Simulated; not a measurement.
# CH₃ClFInO: single points with varied inputs, part 2 of 2

Gaussian basis; the settings change from run to run. Earlier steps stand in the parts before.

## (7) B3LYP/STO-3G

Set apart from the defaults: a point charge of 2.00 e beside it, D3(BJ) dispersion, the search for lower states set to off.

File in.yaml:

```yaml
crystal:
  periodic: [false, false, false]
  atoms:
    - {symbol: C, position_ang: [-0.532272, -0.379153, 1.217436]}
    - {symbol: O, position_ang: [0.134123, 0.686478, 0.569258]}
    - {symbol: In, position_ang: [0.636138, 0.575038, -1.316882]}
    - {symbol: F, position_ang: [0.321051, -1.144495, -2.159218]}
    - {symbol: Cl, position_ang: [1.583977, 2.244214, -2.553708]}
    - {symbol: H, position_ang: [-0.296978, -0.318987, 2.284100]}
    - {symbol: H, position_ang: [-1.618612, -0.295192, 1.101482]}
    - {symbol: H, position_ang: [-0.227406, -1.367913, 0.857532]}
basis:
  gaussian: {orbitals: STO-3G, point_charges: [{charge: 2.00, position_ang: [4.215, 0.911, -0.085]}]}
hamiltonian: {xc: {name: B3LYP}, dispersion: d3bj}
scf: {lower_state_search: off}
output: {forces: true}
```

Launch:

```console
> dft run in.yaml --threads 4 --pin off --events-out ev --progress --plain --max-ram 10444MiB
```

Output:

```text
Functional definition: B3LYP
  name "B3LYP"
  cite "Stephens, Devlin, Chabalowski & Frisch, J. Phys. Chem. 98, 11623 (1994) doi:10.1021/j100096a001"
  cite "Becke, Phys. Rev. A 38, 3098 (1988) doi:10.1103/PhysRevA.38.3098"
  cite "Lee, Yang & Parr, Phys. Rev. B 37, 785 (1988) doi:10.1103/PhysRevB.37.785"
  cite "Vosko, Wilk & Nusair, Can. J. Phys. 58, 1200 (1980) doi:10.1139/p80-159"
  parameter a0 = 0.2
  parameter ax = 0.72
  parameter ac = 0.81
  exchange = (1 - a0 - ax)*slater_x + ax*b88_x + a0*exact_x
  correlation = (1 - ac)*vwn_rpa_c + ac*lyp_c
these checks for a lower state are left out or cut short: stability, starts, cluster_reference, orbital_swaps, neighbouring_geometries, increment
728 factors; integrals over basis functions are off by at most 8.5e-5 eV
mean field evaluation 1: about -172846.1573 eV, gradient 3.0e1 eV
mean field evaluation 2: about -172836.4079 eV, gradient 6.3e1 eV
mean field evaluation 4: about -172850.1759 eV, gradient 3.3e0 eV
mean field evaluation 8: about -172850.1657 eV, gradient 3.1e-1 eV
mean field evaluation 16: about -172850.1662 eV, gradient 2.1e-6 eV
mean field -172850.16616094 eV, -6352.1264443638 hartree, gradient 8.7e-6 eV, S^2 0.000000; 0 other end points of the search recorded, 0 dependent functions left out
the calculation of the forces begins
reference -172850.16635817 eV, -6352.1264516118 hartree; 46, 46 occupied and 8, 8 virtual orbitals, 728 factors
Total energy: -172850.43652155 eV, -6352.1363799330 hartree
Atom 0 at    -0.532272    -0.379153     1.217436 Å, force    -0.382043    -1.161021     0.206126 eV/Å
Atom 1 at     0.134123     0.686478     0.569258 Å, force     1.990459     2.214551    -2.631792 eV/Å
Atom 2 at     0.636138     0.575038    -1.316882 Å, force    -1.666509    -1.227224     0.369564 eV/Å
Atom 3 at     0.321051    -1.144495    -2.159218 Å, force     0.378596     1.384657     0.597447 eV/Å
Atom 4 at     1.583977     2.244214    -2.553708 Å, force     0.263773    -0.635096     0.824304 eV/Å
Atom 5 at    -0.296978    -0.318987     2.284100 Å, force     0.007721    -0.066933     0.771653 eV/Å
Atom 6 at    -1.618612    -0.295192     1.101482 Å, force    -0.677884    -0.042030     0.014219 eV/Å
Atom 7 at    -0.227406    -1.367913     0.857532 Å, force    -0.024218    -0.754071    -0.052510 eV/Å
Dipole moment:    -0.605598    -0.493244     0.330842 e Å
Checks for a lower state left out: stability, starts, cluster_reference, orbital_swaps, neighbouring_geometries, increment
```

Run time: 0.75 s. Hardware: 4 threads of Arm Neoverse V1, shared host; peak memory 0.42 GiB.

Largest force 3.974 eV/Å, dipole 4.07 D.

## (8) B3LYP5/STO-3G

Set apart from the defaults: charge +1, multiplicity 2, atoms shaken by 0.15 Å, relativity set to scalar.

File in.yaml:

```yaml
crystal:
  periodic: [false, false, false]
  atoms:
    - {symbol: C, position_ang: [-0.393057, -0.583169, 1.432862]}
    - {symbol: O, position_ang: [0.245523, 0.568272, 0.618062]}
    - {symbol: In, position_ang: [0.879794, 0.565513, -1.347254]}
    - {symbol: F, position_ang: [0.488127, -1.183023, -1.990310]}
    - {symbol: Cl, position_ang: [1.493903, 2.070284, -2.378902]}
    - {symbol: H, position_ang: [-0.001283, -0.351341, 2.287616]}
    - {symbol: H, position_ang: [-1.567161, -0.129654, 0.889184]}
    - {symbol: H, position_ang: [-0.292935, -1.343126, 0.717509]}
basis:
  gaussian: {orbitals: STO-3G}
total_charge: 1
magnetization: {spin_polarized: true, initial_magnetization: 1}
hamiltonian: {xc: {name: B3LYP5}, pseudopotentials: {relativity: scalar}}
output: {forces: true}
```

Same command.

Output:

```text
Functional definition: B3LYP5
  name "B3LYP5"
  cite "Stephens, Devlin, Chabalowski & Frisch, J. Phys. Chem. 98, 11623 (1994) doi:10.1021/j100096a001"
  cite "Becke, Phys. Rev. A 38, 3098 (1988) doi:10.1103/PhysRevA.38.3098"
  cite "Lee, Yang & Parr, Phys. Rev. B 37, 785 (1988) doi:10.1103/PhysRevB.37.785"
  cite "Vosko, Wilk & Nusair, Can. J. Phys. 58, 1200 (1980) doi:10.1139/p80-159"
  parameter a0 = 0.2
  parameter ax = 0.72
  parameter ac = 0.81
  exchange = (1 - a0 - ax)*slater_x + ax*b88_x + a0*exact_x
  correlation = (1 - ac)*vwn5_c + ac*lyp_c
730 factors; integrals over basis functions are off by at most 4.0e-5 eV
mean field evaluation 1: about -175458.2598 eV, gradient 4.7e1 eV
mean field evaluation 2: about -175352.7780 eV, gradient 1.1e2 eV
mean field evaluation 4: about -175472.7209 eV, gradient 3.2e1 eV
mean field evaluation 8: about -175480.5787 eV, gradient 2.6e-1 eV
mean field evaluation 16: about -175480.5317 eV, gradient 2.1e-2 eV
mean field evaluation 32: about -175480.4696 eV, gradient 1.2e0 eV
mean field -175480.53183419 eV, -6448.7905999301 hartree, gradient 1.6e-5 eV, S^2 0.756111; 2 other end points of the search recorded, 0 dependent functions left out
the calculation of the forces begins
reference -175480.53202956 eV, -6448.7906071098 hartree; 46, 45 occupied and 8, 9 virtual orbitals, 730 factors
Total energy: -175480.53202956 eV, -6448.7906071098 hartree
Relativity: scalar
Atom 0 at    -0.393057    -0.583169     1.432862 Å, force    -6.403723     4.965528   -12.220464 eV/Å
Atom 1 at     0.245523     0.568272     0.618062 Å, force     0.123322    -0.257701     1.046433 eV/Å
Atom 2 at     0.879794     0.565513    -1.347254 Å, force    -2.496404    -6.894264     2.555996 eV/Å
Atom 3 at     0.488127    -1.183023    -1.990310 Å, force     0.098599     0.654666     0.742828 eV/Å
Atom 4 at     1.493903     2.070284    -2.378902 Å, force     2.519246     6.273210    -3.824293 eV/Å
Atom 5 at    -0.001283    -0.351341     2.287616 Å, force     2.150640     0.485196     8.213860 eV/Å
Atom 6 at    -1.567161    -0.129654     0.889184 Å, force     3.118136    -1.565773     3.548155 eV/Å
Atom 7 at    -0.292935    -1.343126     0.717509 Å, force     0.890185    -3.660863    -0.062515 eV/Å
Dipole moment:    -0.543233    -0.540885     1.141208 e Å
```

Run time: 2.1 s. Hardware: 4 threads of Arm Neoverse V1, shared host; peak memory 0.42 GiB.

Largest force 14.663 eV/Å, ⟨S²⟩ 0.756.

## (9) PBE0/STO-3G

Options: unrestricted orbitals, D4 dispersion.

File in.yaml:

```yaml
crystal:
  periodic: [false, false, false]
  atoms:
    - {symbol: C, position_ang: [-0.532272, -0.379153, 1.217436]}
    - {symbol: O, position_ang: [0.134123, 0.686478, 0.569258]}
    - {symbol: In, position_ang: [0.636138, 0.575038, -1.316882]}
    - {symbol: F, position_ang: [0.321051, -1.144495, -2.159218]}
    - {symbol: Cl, position_ang: [1.583977, 2.244214, -2.553708]}
    - {symbol: H, position_ang: [-0.296978, -0.318987, 2.284100]}
    - {symbol: H, position_ang: [-1.618612, -0.295192, 1.101482]}
    - {symbol: H, position_ang: [-0.227406, -1.367913, 0.857532]}
basis:
  gaussian: {orbitals: STO-3G}
magnetization: {spin_polarized: true, initial_magnetization: 0}
hamiltonian: {xc: {name: PBE0}, dispersion: d4}
output: {forces: true}
```

The command is unchanged.

Output:

```text
Functional definition: PBE0
  name "PBE0"
  cite "Adamo & Barone, J. Chem. Phys. 110, 6158 (1999) doi:10.1063/1.478522"
  cite "Perdew, Burke & Ernzerhof, Phys. Rev. Lett. 77, 3865 (1996) doi:10.1103/PhysRevLett.77.3865"
  parent pbe
  parameter a = 0.25
  parameter kappa = 0.804
  parameter beta = 0.06672455060314922
  exchange = (1 - a)*pbe_x(kappa = kappa, mu = beta*pi^2/3) + a*exact_x
  correlation = pbe_c(beta = beta)
728 factors; integrals over basis functions are off by at most 8.5e-5 eV
mean field evaluation 1: about -172831.0506 eV, gradient 2.0e1 eV
mean field evaluation 2: about -172825.6342 eV, gradient 3.7e1 eV
mean field evaluation 4: about -172834.6345 eV, gradient 2.7e0 eV
mean field evaluation 8: about -172834.6548 eV, gradient 4.1e-2 eV
mean field -172834.65481341 eV, -6351.5564128560 hartree, gradient 2.2e-5 eV, S^2 0.000000; 0 other end points of the search recorded, 0 dependent functions left out
the calculation of the forces begins
reference -172834.65483041 eV, -6351.5564134809 hartree; 46, 46 occupied and 8, 8 virtual orbitals, 728 factors
Total energy: -172834.78962692 eV, -6351.5613671614 hartree
Atom 0 at    -0.532272    -0.379153     1.217436 Å, force     0.046638    -0.350414    -0.367841 eV/Å
Atom 1 at     0.134123     0.686478     0.569258 Å, force     1.257040     1.530959    -2.033805 eV/Å
Atom 2 at     0.636138     0.575038    -1.316882 Å, force    -0.547542    -0.995436     0.577389 eV/Å
Atom 3 at     0.321051    -1.144495    -2.159218 Å, force     0.282526     1.307539     0.546699 eV/Å
Atom 4 at     1.583977     2.244214    -2.553708 Å, force    -0.308440    -0.520210     0.475056 eV/Å
Atom 5 at    -0.296978    -0.318987     2.284100 Å, force    -0.009181    -0.120669     0.675614 eV/Å
Atom 6 at    -1.618612    -0.295192     1.101482 Å, force    -0.672562    -0.142801     0.087078 eV/Å
Atom 7 at    -0.227406    -1.367913     0.857532 Å, force    -0.048480    -0.708968     0.039809 eV/Å
Dipole moment:    -0.247134    -0.404983     0.313024 e Å
```

Run time: 1.4 s. Hardware: 4 threads of Arm Neoverse V1, shared host; peak memory 0.42 GiB.

Largest force 2.839 eV/Å, dipole 2.73 D, ⟨S²⟩ 0.000.

## (10) revPBE0/def2-mTZVP

Set apart from the defaults: high accuracy, the search for lower states set to light.

Changes to in.yaml since step 9:

```diff
@@ -12,5 +12,5 @@
 basis:
-  gaussian: {orbitals: STO-3G}
-magnetization: {spin_polarized: true, initial_magnetization: 0}
-hamiltonian: {xc: {name: PBE0}, dispersion: d4}
-output: {forces: true}
+  gaussian: {orbitals: def2-mTZVP}
+hamiltonian: {xc: {name: revPBE0}}
+accuracy: high
+scf: {lower_state_search: light}
```

Same command.

Output:

```text
Functional definition: revPBE0
  name "revPBE0"
  cite "Zhang & Yang, Phys. Rev. Lett. 80, 890 (1998) doi:10.1103/PhysRevLett.80.890"
  cite "Adamo & Barone, J. Chem. Phys. 110, 6158 (1999) doi:10.1063/1.478522"
  cite "Perdew, Burke & Ernzerhof, Phys. Rev. Lett. 77, 3865 (1996) doi:10.1103/PhysRevLett.77.3865"
  parameter a = 0.25
  parameter kappa = 1.245
  parameter beta = 0.06672455060314922
  exchange = (1 - a)*pbe_x(kappa = kappa, mu = beta*pi^2/3) + a*exact_x
  correlation = pbe_c(beta = beta)
2602 factors; integrals over basis functions are off by at most 2.5e-8 eV
mean field evaluation 1: about -23537.9957 eV, gradient 6.9e1 eV
mean field evaluation 2: about -23499.3070 eV, gradient 1.5e2 eV
mean field evaluation 4: about -23546.5242 eV, gradient 1.2e1 eV
mean field evaluation 8: about -23546.8802 eV, gradient 1.3e0 eV
mean field evaluation 16: about -23546.8837 eV, gradient 1.8e-4 eV
mean field -23546.88372514 eV, -865.3320162478 hartree, gradient 2.0e-8 eV, S^2 0.000000; 0 other end points of the search recorded, 0 dependent functions left out
reference -23546.88373062 eV, -865.3320164493 hartree; 32, 32 occupied and 97, 97 virtual orbitals, 2602 factors
Total energy: -23546.88373062 eV, -865.3320164493 hartree
```

Run time: 5.5 s. Hardware: 4 threads of Arm Neoverse V1, shared host; peak memory 0.61 GiB.

## (11) All runs side by side

| level | charge | multiplicity | geometry | functions | energy (eV) | time |
| --- | --- | --- | --- | --- | --- | --- |
| wB97M-V/def2-SVP | 0 | 1 | relaxed | 101 | -23535.575 | 4.1 s |
| RPA/def2-TZVPP | 0 | 1 | shaken | 227 | -23512.588 | 7 s |
| B2GP-PLYP/x2c-TZVPPall | 0 | 1 | relaxed, point charge | 237 | -178416.539 | 18 s |
| wPBEh/def2-TZVPP | 0 | 1 | relaxed | 227 | -23542.197 | 4.1 s |
| SVWN5/def2-TZVPP | 0 | 1 | relaxed | 227 | -23460.854 | 1.6 s |
| B3LYP/STO-3G | 0 | 1 | relaxed, point charge | 54 | -172850.437 | 0.75 s |
| B3LYP5/STO-3G | 1 | 2 | shaken | 54 | -175480.532 | 2.1 s |
| PBE0/STO-3G | 0 | 1 | relaxed | 54 | -172834.790 | 1.4 s |
| revPBE0/def2-mTZVP | 0 | 1 | relaxed | 129 | -23546.884 | 5.5 s |

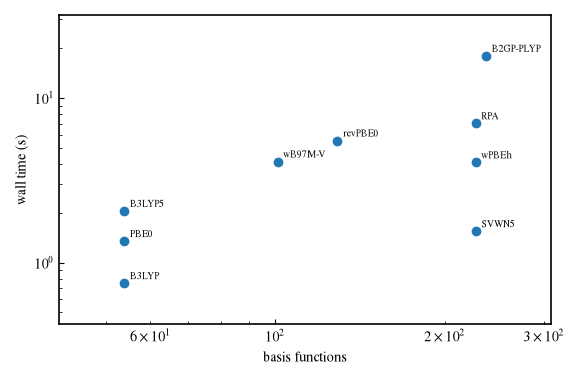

Wall time against the number of basis functions (shared host).

## (12) Outcome

The summary covers parts 1 to 2.

| quantity | value |
| --- | --- |
| runs | 9 |
| quickest | B3LYP/STO-3G, 0.75 s |
| slowest | B2GP-PLYP/x2c-TZVPPall, 18 s |
| spread of total energies, same state and geometry | 149373.9 eV |
| dipole, same state and geometry | 1.32 to 2.73 D |

In words: B2GP-PLYP/x2c-TZVPPall took 24 times as long as B3LYP/STO-3G. The jobs differ in tasks and options as well as level. The totals spread over 149374 eV; they can't be compared across methods or bases. At the PBE0-D4/def2-TZVP geometry and in the same state, runs without warnings or point charges leave forces up to 2.84 eV/Å (PBE0/STO-3G). At that geometry and state the dipole changes by 106 % between the lowest and highest value.
